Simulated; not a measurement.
# Phonon branches of C

C, trigonal, space group R3̄m (No. 166), a = 2.458 Å and c = 9.810 Å. The phonons were computed with PBEsol+D3(BJ) by density-functional perturbation theory on 4 × 4 × 4 wavevectors (a plane-wave cutoff of 420 eV and 12 × 12 × 12 k-points), at the computed lattice constants. The density of states beside it is slightly smoothed.

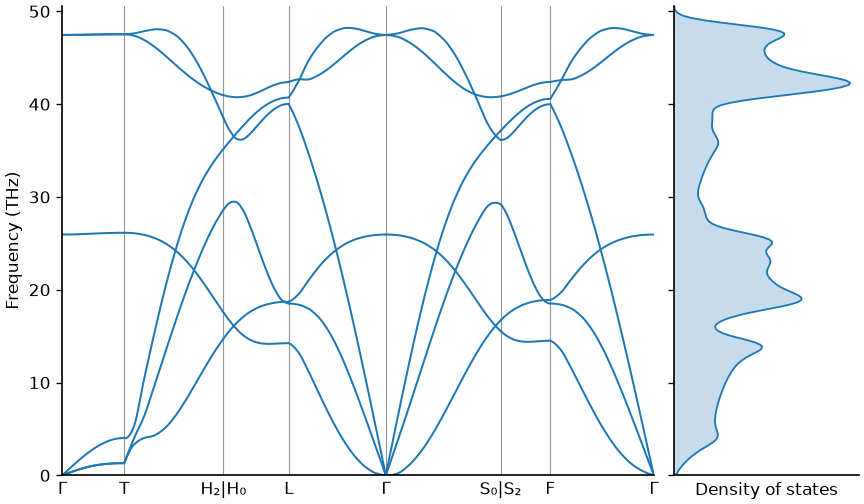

On the lines shown the spectrum ends at 48.22 THz, between Γ and L, about 40 % of the way from Γ. The density of states peaks near 42.30 THz; half of all modes lie below 25.09 THz. Along Γ–T, for example, the two lowest branches coincide: they are the transverse acoustic pair, which reaches 1.31 THz at T. The zero-point energy comes to 172 meV per atom.

```
 point                         frequencies (THz)
     Γ              0.00 (3×), 25.95, 47.45 (2×)
     T        1.31 (2×), 4.03, 26.14, 47.53 (2×)
H₂, H₀  14.73, 17.55, 28.63, 35.18, 38.49, 40.96
     L  14.24, 18.51, 18.71, 40.03, 40.71, 42.38
S₀, S₂  15.54, 16.70, 29.22, 36.15, 37.14, 40.83
     F  14.51, 18.51, 18.90, 40.00, 40.57, 42.39
```

The structure is taken as given: this run doesn't tell whether it is the form that the compound takes at room conditions.

The run (DFPT phonons, PBEsol+D3(BJ), C, 2 atoms, k-mesh 12×12×12, cutoff 420 eV, q-mesh 4×4×4) took 1.7 min on 4 threads of Arm Neoverse V1, shared host.
